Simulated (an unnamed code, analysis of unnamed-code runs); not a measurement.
# Ba2ZnF6 (I4/mmm), nudged elastic band: V_F hop (2.9 Å) (q = 0)

How high is the barrier when F changes place in Ba2ZnF6 (I4/mmm)? The case: V_F hop (2.9 Å), charge 0, in a cell of 54 host atoms with 1 F taken out.

Main program and level: unnamed code; plane-wave PAW DFT, PBEsol; nudged elastic band between two relaxed defect structures.

### 1. The structure

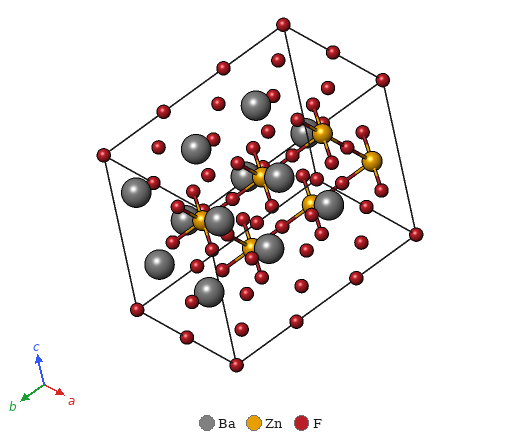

The starting structure, seen from a free direction (barium grey, zinc orange, fluorine red). Bonds to atoms that aren't drawn are left out. Some periodic images of atoms are drawn too.

The cell holds 53 atoms: 12 Ba, 6 Zn and 35 F. Cell: a = 8.214 Å, b = 12.321 Å, c = 8.445 Å, α = 104.1°, β = 104.1°, γ = 90.0°. It derives from Ba2ZnF6 (space group I4/mmm). Nearest the centre at fractional (0.375, 0.583, 0.000): Zn12 at 1.45 Å, F24 at 1.45 Å, F13 at 2.42 Å, F14 at 2.42 Å, Ba10 at 2.80 Å, Ba46 at 2.80 Å, F15 at 3.25 Å, F18 at 3.25 Å.

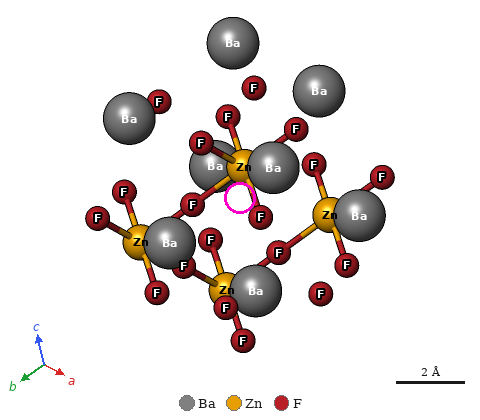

The atoms within 5 Å of the centre. A ring marks the middle of the ideal hop wherever no atom is near it.

The cell's shortest repeat is 8.2 Å.

### 2. Relaxation of the start point, charge 0

The ends come first: from an unrelaxed start the top is counted from too high an energy, and the barrier comes out too low. Small random displacements break the symmetry of the ideal sites, so that the defect can distort if it gains by it. The cell holds an odd number of electrons, so the run is spin-polarised with the moment held at 1 μB.

The input, q0_M1.start/input.yaml:

```yaml
crystal:
  lattice:
    - [0.0, -8.21403502, 0.0]
    - [12.32105253, 0.0, 0.0]
    - [-2.05350875, 2.05350875, 7.92981408]
  atoms:
    - { symbol: Ba, position: [0.4244274, 0.2829516, 0.69770961] }
    - { symbol: Ba, position: [0.0755726, 0.05038173, 0.30229039] }
    - { symbol: Zn, position: [0.25, 0.16666667, 0.0] }
    - { symbol: F, position: [0.31114189, 0.20742793, 0.24456755] }
    - { symbol: F, position: [0.18885811, 0.12590541, 0.75543245] }
    - { symbol: F, position: [0.25, 0.0, 0.0] }
    - { symbol: F, position: [0.125, 0.25, 0.5] }
    - { symbol: F, position: [0.375, 0.08333333, 0.5] }
    - { symbol: F, position: [0.0, 0.16666667, 0.0] }
    - { symbol: Ba, position: [0.4244274, 0.61628494, 0.69770961] }
    - { symbol: Ba, position: [0.0755726, 0.38371506, 0.30229039] }
    - { symbol: Zn, position: [0.25, 0.5, 0.0] }
    - { symbol: F, position: [0.31114189, 0.54076126, 0.24456755] }
    - { symbol: F, position: [0.18885811, 0.45923874, 0.75543245] }
    - { symbol: F, position: [0.25, 0.33333333, 0.0] }
    - { symbol: F, position: [0.125, 0.58333333, 0.5] }
    - { symbol: F, position: [0.375, 0.41666667, 0.5] }
    - { symbol: F, position: [0.0, 0.5, 0.0] }
    - { symbol: Ba, position: [0.4244274, 0.94961827, 0.69770961] }
    - { symbol: Ba, position: [0.0755726, 0.7170484, 0.30229039] }
    - { symbol: Zn, position: [0.25, 0.83333333, 0.0] }
    - { symbol: F, position: [0.31114189, 0.87409459, 0.24456755] }
    - { symbol: F, position: [0.18885811, 0.79257207, 0.75543245] }
    - { symbol: F, position: [0.25, 0.66666667, 0.0] }
    - { symbol: F, position: [0.125, 0.91666667, 0.5] }
    - { symbol: F, position: [0.375, 0.75, 0.5] }
    - { symbol: F, position: [0.0, 0.83333333, 0.0] }
    - { symbol: Ba, position: [0.9244274, 0.2829516, 0.69770961] }
    - { symbol: Ba, position: [0.5755726, 0.05038173, 0.30229039] }
    - { symbol: Zn, position: [0.75, 0.16666667, 0.0] }
    - { symbol: F, position: [0.81114189, 0.20742793, 0.24456755] }
    - { symbol: F, position: [0.68885811, 0.12590541, 0.75543245] }
    - { symbol: F, position: [0.75, 0.0, 0.0] }
    - { symbol: F, position: [0.625, 0.25, 0.5] }
    - { symbol: F, position: [0.875, 0.08333333, 0.5] }
    - { symbol: F, position: [0.5, 0.16666667, 0.0] }
    - { symbol: Ba, position: [0.9244274, 0.61628494, 0.69770961] }
    - { symbol: Ba, position: [0.5755726, 0.38371506, 0.30229039] }
    - { symbol: Zn, position: [0.75, 0.5, 0.0] }
    - { symbol: F, position: [0.81114189, 0.54076126, 0.24456755] }
    - { symbol: F, position: [0.68885811, 0.45923874, 0.75543245] }
    - { symbol: F, position: [0.75, 0.33333333, 0.0] }
    - { symbol: F, position: [0.625, 0.58333333, 0.5] }
    - { symbol: F, position: [0.875, 0.41666667, 0.5] }
    - { symbol: Ba, position: [0.9244274, 0.94961827, 0.69770961] }
    - { symbol: Ba, position: [0.5755726, 0.7170484, 0.30229039] }
    - { symbol: Zn, position: [0.75, 0.83333333, 0.0] }
    - { symbol: F, position: [0.81114189, 0.87409459, 0.24456755] }
    - { symbol: F, position: [0.68885811, 0.79257207, 0.75543245] }
    - { symbol: F, position: [0.75, 0.66666667, 0.0] }
    - { symbol: F, position: [0.625, 0.91666667, 0.5] }
    - { symbol: F, position: [0.875, 0.75, 0.5] }
    - { symbol: F, position: [0.5, 0.83333333, 0.0] }
basis:
  ecutwfc: 420
  xc_grid: 2
hamiltonian:
  xc: pbesol
kpoints:
  mp_grid: { grid: [1, 1, 1], shift: [0.25, 0.25, 0.25] }
magnetization:
  spin_polarized: true
  initial_magnetization: 1
  spin_locking: { lock_magnetization: hard }
scf:
  occupations: { method: fixed }
  max_iter: 120
output:
  forces: true
relax:
  f_tol: 0.02
  max_steps: 70
  random_displacement: { amplitude: 0.03, seed: 2529 }
```

On the command line:

```bash
> dft run input.yaml --threads 4 --pin off --max-ram 14131MiB --backend cpu --events-out ev --progress --plain --runs-dir out
```

Numbers of over 12 decimals in the logs are rounded to 6 here.

Output:

```text
[... repeated set-up lines and file paths are left out, and long positions are rounded to six places ...]
The last accepted step is kept in <dir> (removed where the run ends without a failure and the disk answers)
Engine: dft, aarch64-unknown-linux-gnu
Pseudopotentials: kind: paw
Pseudopotential: Ba, paw, valence charge 10, recommended cutoff 420 eV (normal), Ba.paw
Pseudopotential: Zn, paw, valence charge 12, recommended cutoff 420 eV (normal), Zn.paw
Pseudopotential: F, paw, valence charge 7, recommended cutoff 420 eV (normal), F.paw
Functional definition: PBEsol
  exchange = pbesol_x
  correlation = pbesol_c
Crystal: 53 atoms, lattice volume = 802.541 Å³
Basis set: ecut = 420 eV, 15695 PW (Γ), exchange–correlation on 120×180×120 points (8 copies of the dense FFT grid, shifted against one another)
Bands: 272, of which v1, the nominal top of the filled ones, is band 219 counted from 1 (218 counted from 0)
Symmetry: 1 space group operations
k-points: 1
Non-local potential: Ba, projectors of the file, l = 0: 3, l = 1: 2, l = 2: 2, l = 3: 2
Non-local potential: Zn, projectors of the file, l = 0: 2, l = 1: 2, l = 2: 3, l = 3: 1
Non-local potential: F, projectors of the file, l = 0: 2, l = 1: 2, l = 2: 1
PAW form: soft (Blöchl's): semilocal exchange-correlation on the pseudo side does not see the compensation charge
PAW frozen core: Ba, regenerated for the run's functional, and the local potential with it (the file was generated under x = pbe(κ = 0.804, μ = 0.219515), c = pbe(β = 0.066725))
PAW frozen core: Zn, regenerated for the run's functional, and the local potential with it (the file was generated under x = pbe(κ = 0.804, μ = 0.219515), c = pbe(β = 0.066725))
PAW frozen core: F, regenerated for the run's functional, and the local potential with it (the file was generated under x = pbe(κ = 0.804, μ = 0.219515), c = pbe(β = 0.066725))
PAW one-centre angular grid: Ba, 194 points (default); XC on 64 Gauss nodes
PAW one-centre angular grid: Zn, 590 points (default); XC on 64 Gauss nodes
PAW one-centre angular grid: F, 110 points (default); XC on 64 Gauss nodes
Initial density: superposition of atomic densities (chi_scale 0.1, normalization cell, long waves kept (reshape's long-wave potential 0.44 eV rms))
Starting moments: Σ|m| = 1 μB on 53 of 53 sites
Initial wavefunctions: pseudopotential atomic-orbital guess
Functional: x = pbesol(κ = 0.804, μ = 0.123457), c = pbesol(β = 0.046)
SCF iter   1: F=—  HF=-118191.053934 eV  |F-HF|=—  |Δ(HF+E_count)|=         —  Δρ=8.83e-2 (↑8.83e-2 ↓8.83e-2)  dr2=2.14e2  dr2_m=5.74e-2  M=1.000 μB ∫|m|=1.066 μB  β_m=0.30  ethr=3.10e-3  ⟨swp⟩=6.0  Hψ=2052  notcnv=0  defer=98
preconditioner: auto → Resta (q_TF=auto, 2.465 Å⁻¹)  ε∞=4.8  [insulator: Δε(μ)=1.112 eV  Ē_g=13.611 eV  n_scr=198 (ndim 8)  ℏωp=26.6 eV  f_vac=0.000  ε∞_Penn≈4.8]
spin=Collinear: Resta preconditioning applied to the charge; magnetization (m = ρ↑ − ρ↓) channel mixes plain (no charge-response kernel on spin).
SCF iter   2: F=—  HF=-118142.376615 eV  |F-HF|=—  |Δ(HF+E_count)|=    4.87e1  Δρ=2.82e-2 (↑2.82e-2 ↓2.82e-2)  dr2=3.32e1  dr2_m=3.32e-2  M=1.000 μB ∫|m|=1.056 μB  β_m=0.36  ethr=3.10e-3  ⟨swp⟩=4.0  Hψ=1030  notcnv=0  defer=100
SCF iter   3: F=—  HF=-118133.750114 eV  |F-HF|=—  |Δ(HF+E_count)|=    8.63e0  Δρ=1.29e-2 (↑1.25e-2 ↓1.29e-2)  dr2=8.72e0  dr2_m=1.14e-2  M=1.000 μB ∫|m|=1.042 μB  β_m=0.66  ethr=3.10e-3  ⟨swp⟩=3.0  Hψ=876  notcnv=0  defer=99
SCF iter   4: F=—  HF=-118130.106155 eV  |F-HF|=—  |Δ(HF+E_count)|=    3.64e0  Δρ=4.10e-3 (↑4.03e-3 ↓4.10e-3)  dr2=4.05e-1  dr2_m=3.62e-4  M=1.000 μB ∫|m|=1.024 μB  β_m=0.77  ethr=1.99e-3  ⟨swp⟩=3.5  Hψ=1035  notcnv=0  defer=103
SCF iter   5: F=—  HF=-118130.113939 eV  |F-HF|=—  |Δ(HF+E_count)|=   7.78e-3  Δρ=2.97e-3 (↑2.97e-3 ↓2.95e-3)  dr2=2.09e-1  dr2_m=3.92e-5  M=1.000 μB ∫|m|=1.023 μB  β_m=0.71  ethr=9.27e-5  ⟨swp⟩=3.0  Hψ=863  notcnv=0  defer=103
SCF iter   6: F=—  HF=-118130.070087 eV  |F-HF|=—  |Δ(HF+E_count)|=   4.39e-2  Δρ=5.25e-4 (↑5.11e-4 ↓5.25e-4)  dr2=1.39e-2  dr2_m=6.99e-6  M=1.000 μB ∫|m|=1.022 μB  β_m=0.78  ethr=4.79e-5  ⟨swp⟩=4.0  Hψ=810  notcnv=0  defer=103
SCF iter   7: F=—  HF=-118130.071027 eV  |F-HF|=—  |Δ(HF+E_count)|=   9.40e-4  Δρ=3.32e-4 (↑3.27e-4 ↓3.32e-4)  dr2=2.30e-3  dr2_m=1.28e-6  M=1.000 μB ∫|m|=1.022 μB  β_m=0.70  ethr=3.17e-6  ⟨swp⟩=3.0  Hψ=936  notcnv=0  defer=103
SCF iter   8: F=—  HF=-118130.071252 eV  |F-HF|=—  |Δ(HF+E_count)|=   2.25e-4  Δρ=1.33e-4 (↑1.33e-4 ↓1.32e-4)  dr2=4.28e-4  dr2_m=5.35e-7  M=1.000 μB ∫|m|=1.022 μB  β_m=0.74  ethr=5.26e-7  ⟨swp⟩=2.5  Hψ=868  notcnv=0  defer=103
SCF iter   9: F=—  HF=-118130.071325 eV  |F-HF|=—  |Δ(HF+E_count)|=   7.27e-5  Δρ=3.37e-5 (↑3.37e-5 ↓3.34e-5)  dr2=4.77e-5  dr2_m=2.23e-8  M=1.000 μB ∫|m|=1.022 μB  β_m=0.86  ethr=9.79e-8  ⟨swp⟩=2.0  Hψ=720  notcnv=0  defer=103
SCF iter  10: F=—  HF=-118130.071333 eV  |F-HF|=—  |Δ(HF+E_count)|=   8.71e-6  Δρ=2.59e-5 (↑2.55e-5 ↓2.59e-5)  dr2=1.38e-5  dr2_m=4.65e-9  M=1.000 μB ∫|m|=1.022 μB  β_m=0.75  ethr=2.29e-9  ⟨swp⟩=4.0  Hψ=1861  notcnv=0
SCF iter  11: F=-118130.071332 eV  HF=-118130.071331 eV  |F-HF|=1.57e-7  |Δ(HF+E_count)|=   2.02e-6  Δρ=6.87e-6 (↑6.87e-6 ↓6.87e-6)  dr2=1.65e-6  dr2_m=1.15e-9  M=1.000 μB ∫|m|=1.022 μB  ethr=2.29e-9  ⟨swp⟩=4.0  Hψ=1414  notcnv=0
SCF 1 converged in 11 iterations: F = -118130.071332 eV  dr2 = 1.65e-6
  greatest PAW one-centre occupation: 0.995 electrons in one spin orbital (limit 2), on the Zn atom at site 38 (counted from 0), in its partial waves of l = 2
relax step   1: F+E_penalty+E_count = -118130.07133154 eV  Δ(F+E_penalty+E_count) = +0.000e0 eV  max|allowed force component| = 6.476e-1 eV/Å  Δτ_max = 0.0000 Å  (11 SCF iters, dr2 threshold 1.00e-5 eV, accepted)
[... the SCF cycles and remarks between the steps are left out from here to the last step ...]
relax step   2: F+E_penalty+E_count = -118129.85033686 eV  Δ(F+E_penalty+E_count) = +2.210e-1 eV  max|allowed force component| = 7.237e-1 eV/Å  Δτ_max = 0.1689 Å  (7 SCF iters, dr2 threshold 2.62e-5 eV, rejected (line search))
relax step   3: F+E_penalty+E_count = -118130.25577653 eV  Δ(F+E_penalty+E_count) = -1.844e-1 eV  max|allowed force component| = 1.728e-1 eV/Å  Δτ_max = 0.0844 Å  (10 SCF iters, accepted)
relax step   4: F+E_penalty+E_count = -118130.27251650 eV  Δ(F+E_penalty+E_count) = -1.674e-2 eV  max|allowed force component| = 7.681e-2 eV/Å  Δτ_max = 0.0523 Å  (7 SCF iters, dr2 threshold 1.87e-6 eV, accepted)
relax step   5: F+E_penalty+E_count = -118130.28258288 eV  Δ(F+E_penalty+E_count) = -1.007e-2 eV  max|allowed force component| = 5.263e-2 eV/Å  Δτ_max = 0.0510 Å  (8 SCF iters, dr2 threshold 4.20e-7 eV, accepted)
relax step   6: F+E_penalty+E_count = -118130.30627671 eV  Δ(F+E_penalty+E_count) = -2.369e-2 eV  max|allowed force component| = 1.371e-1 eV/Å  Δτ_max = 0.1064 Å  (9 SCF iters, dr2 threshold 5.47e-7 eV, accepted)
relax step   7: F+E_penalty+E_count = -118130.33566049 eV  Δ(F+E_penalty+E_count) = -2.938e-2 eV  max|allowed force component| = 1.988e-1 eV/Å  Δτ_max = 0.1972 Å  (8 SCF iters, dr2 threshold 8.82e-6 eV, accepted)
relax step   8: F+E_penalty+E_count = -118130.42772930 eV  Δ(F+E_penalty+E_count) = -9.207e-2 eV  max|allowed force component| = 9.718e-2 eV/Å  Δτ_max = 0.2000 Å  (7 SCF iters, dr2 threshold 3.95e-5 eV, accepted)
relax step   9: F+E_penalty+E_count = -118130.43853883 eV  Δ(F+E_penalty+E_count) = -1.081e-2 eV  max|allowed force component| = 7.114e-2 eV/Å  Δτ_max = 0.1186 Å  (7 SCF iters, dr2 threshold 2.26e-6 eV, accepted)
relax step  10: F+E_penalty+E_count = -118130.43990201 eV  Δ(F+E_penalty+E_count) = -1.363e-3 eV  max|allowed force component| = 6.358e-2 eV/Å  Δτ_max = 0.0743 Å  (7 SCF iters, dr2 threshold 1.21e-6 eV, accepted)
relax step  11: F+E_penalty+E_count = -118130.44207435 eV  Δ(F+E_penalty+E_count) = -2.172e-3 eV  max|allowed force component| = 2.877e-2 eV/Å  Δτ_max = 0.0464 Å  (7 SCF iters, dr2 threshold 2.17e-6 eV, accepted)
SCF iter   1: F=—  HF=-118130.445036 eV  |F-HF|=—  |Δ(HF+E_count)|=         —  Δρ=6.61e-4 (↑6.34e-4 ↓6.61e-4)  dr2=6.70e-3  dr2_m=2.71e-5  M=1.000 μB ∫|m|=1.025 μB  β_m=0.30  ethr=1.66e-5  ⟨swp⟩=3.0  Hψ=1002  notcnv=0  defer=103
SCF iter   2: F=—  HF=-118130.443345 eV  |F-HF|=—  |Δ(HF+E_count)|=   1.69e-3  Δρ=4.38e-4 (↑4.20e-4 ↓4.38e-4)  dr2=2.97e-3  dr2_m=1.27e-5  M=1.000 μB ∫|m|=1.024 μB  β_m=0.58  ethr=1.53e-6  ⟨swp⟩=2.0  Hψ=709  notcnv=0  defer=103
SCF iter   3: F=—  HF=-118130.442136 eV  |F-HF|=—  |Δ(HF+E_count)|=   1.21e-3  Δρ=3.97e-5 (↑3.97e-5 ↓3.90e-5)  dr2=2.65e-5  dr2_m=3.50e-7  M=1.000 μB ∫|m|=1.024 μB  β_m=0.65  ethr=6.80e-7  ⟨swp⟩=2.0  Hψ=850  notcnv=0  defer=103
SCF iter   4: F=—  HF=-118130.442859 eV  |F-HF|=—  |Δ(HF+E_count)|=   7.23e-4  Δρ=2.27e-5 (↑2.20e-5 ↓2.27e-5)  dr2=9.40e-6  dr2_m=3.77e-8  M=1.000 μB ∫|m|=1.024 μB  β_m=0.69  ethr=6.06e-9  ⟨swp⟩=2.0  Hψ=859  notcnv=0  defer=92
SCF iter   5: F=—  HF=-118130.442860 eV  |F-HF|=—  |Δ(HF+E_count)|=   7.76e-7  Δρ=5.98e-6 (↑5.86e-6 ↓5.98e-6)  dr2=9.51e-7  dr2_m=7.08e-9  M=1.000 μB ∫|m|=1.024 μB  β_m=0.66  ethr=2.15e-9  ⟨swp⟩=2.0  Hψ=723  notcnv=0  defer=92
SCF iter   6: F=—  HF=-118130.442860 eV  |F-HF|=—  |Δ(HF+E_count)|=   1.16e-7  Δρ=2.94e-6 (↑2.94e-6 ↓2.82e-6)  dr2=2.78e-7  dr2_m=2.86e-9  M=1.000 μB ∫|m|=1.024 μB  β_m=0.68  ethr=2.18e-10  ⟨swp⟩=2.5  Hψ=862  notcnv=0  defer=92
SCF iter   7: F=-118130.442860 eV  HF=-118130.442860 eV  |F-HF|=6.66e-9  |Δ(HF+E_count)|=   2.19e-8  Δρ=1.23e-6 (↑1.23e-6 ↓1.20e-6)  dr2=5.10e-8  dr2_m=1.45e-10  M=1.000 μB ∫|m|=1.024 μB  ethr=2.29e-11  ⟨swp⟩=4.0  Hψ=1532  notcnv=0
SCF 12 converged in 7 iterations: F = -118130.442860 eV  dr2 = 5.10e-8
relax step  12: F+E_penalty+E_count = -118130.44285980 eV  Δ(F+E_penalty+E_count) = -7.855e-4 eV  max|allowed force component| = 7.495e-3 eV/Å  Δτ_max = 0.0136 Å  (7 SCF iters, accepted)
SCF converged after 7 iterations
Stability checked in part: among states of this total moment the steps that led to this state did not find it unstable. No probe was made; neither looks for a lower state of another moment (fixed_total_moment; see scf.lower_state_search)
Magnetization: 1.0000 μB (219.0000 up, 218.0000 down)
Absolute magnetization: 1.0379 μB (∫|ρ↑−ρ↓|, with the PAW one-centre terms)
Spin contamination: 0.0015 ħ² per cell (⟨S²⟩ above its minimum at these occupations)
Per-site moments (μB) at R_I (Å): [(0.00882148, 1.051109), (2.268399578563555e-5, 1.051797), (0.000404055, 0.794260), [... 50 left out ...]
Free energy (F): -118130.442860 eV
Harris-Foulkes:  -118130.442860 eV  (|F-HF|=6.66e-9)
Internal energy: -118130.442860 eV  (E = F + TS)
E sigma→0 (E₀):  -118130.442860 eV
Fermi energy:    8.797159 (↑ 8.797159, ↓ 5.453334) eV
--- Per-component energies (eV) ---
  E_band       = -897.967320
  E_kinetic    = 10044.857608
  E_local      = -35155.724388  (includes V_loc(G=0)·N_el)
  E_nonlocal   = 7026.963521
  E_hartree    = 13945.803474
  E_xc         = -5579.625722
  E_vxc        = -5507.073810  (∫ρ·V_xc dr)
  E_paw        = -79252.054634  (= ΣΔE_a)
  E_vpaw       = -5198.663338  (= ΣTr[D̂ρ^β])
  E_aug_tail   = 0.069012  (compensation charges beyond the density's cutoff)
  E_ewald      = -29168.818549
  E_core_change = 8.086820  (= ΣΔE_core)
  E_smearing   = -0.000000  (= −TS)
  E_closure    = 0.000000  (closes the sum)
  Σ components = -118130.442860   (vs F -118130.442860, Δ=0.00e0)
--- Forces (eV/Å), atoms counted from 1 ---
  atom   1  Ba    -0.00408090     0.00062458    -0.00168194
  atom   2  Ba     0.00170779    -0.00469399    -0.00084288
  [... 7 atoms left out ...]
  atom  10  Ba     0.00222122    -0.00270125    -0.00444808
  [... 1 atom left out ...]
  atom  12  Zn     0.00116122     0.00749674     0.00264851
  atom  13  F     -0.00092045    -0.00117948    -0.00575378
  atom  14  F     -0.00235587     0.00045525     0.00231757
  atom  15  F      0.00743020    -0.00178558    -0.00108257
  [... 2 atoms left out ...]
  atom  18  F     -0.00074736    -0.00700451    -0.00150772
  [... 5 atoms left out ...]
  atom  24  F     -0.00494979    -0.00045003     0.00248631
  [... 14 atoms left out ...]
  atom  39  Zn    -0.00281502    -0.00516360     0.00404694
  [... 6 atoms left out ...]
  atom  46  Ba     0.00192447     0.00529102     0.00384069
  [... 3 atoms left out ...]
  atom  50  F      0.00640056    -0.00023280    -0.00078031
  [... 3 atoms left out ...]
  max |Σ_I F_I| component: 1.18e-4 eV/Å
--- Relaxed structure (12 steps of the walk, 11 accepted, 0 SCFs on fresh bases) ---
  F+E_penalty+E_count = -118130.44285980 eV   max|allowed force component| = 7.495e-3 eV/Å
  atoms:
    - { symbol: Ba, position: [0.421491, 0.279530, 0.692815] }
    - { symbol: Ba, position: [0.070272, 0.051885, 0.306064] }
    [... 7 atoms left out ...]
    - { symbol: Ba, position: [0.427004, 0.616649, 0.692613] }
    [... 1 atom left out ...]
    - { symbol: Zn, position: [0.253704, 0.499142, 0.004280] }
    - { symbol: F, position: [0.333301, 0.531604, 0.245149] }
    - { symbol: F, position: [0.200448, 0.463743, 0.762551] }
    - { symbol: F, position: [0.196451, 0.331519, -0.002245] }
    [... 2 atoms left out ...]
    - { symbol: F, position: [0.002237, 0.521014, 0.009575] }
    [... 5 atoms left out ...]
    - { symbol: F, position: [0.254813, 0.670857, 0.019963] }
    [... 14 atoms left out ...]
    - { symbol: Zn, position: [0.736582, 0.496602, -0.002336] }
    [... 6 atoms left out ...]
    - { symbol: Ba, position: [0.582453, 0.713649, 0.304216] }
    [... 3 atoms left out ...]
    - { symbol: F, position: [0.741186, 0.664114, -0.023312] }
    [... 3 atoms left out ...]
```

Run time: 3.2 min. Hardware: 4 threads of Arm Neoverse V2, shared host; peak memory 2.2 GiB; 13 min of CPU time.

(Continued in part 2 of 4.)

[Logs are printed without paths, hosts, clocks, repeated set-up lines and the standing remarks that a program may print on its own settings, such as how far it seeks lower states.]

[Hosts, paths, dates, database ids (printed as entryN), source tags and the programs' standing remarks are cut or masked in the printed files.]
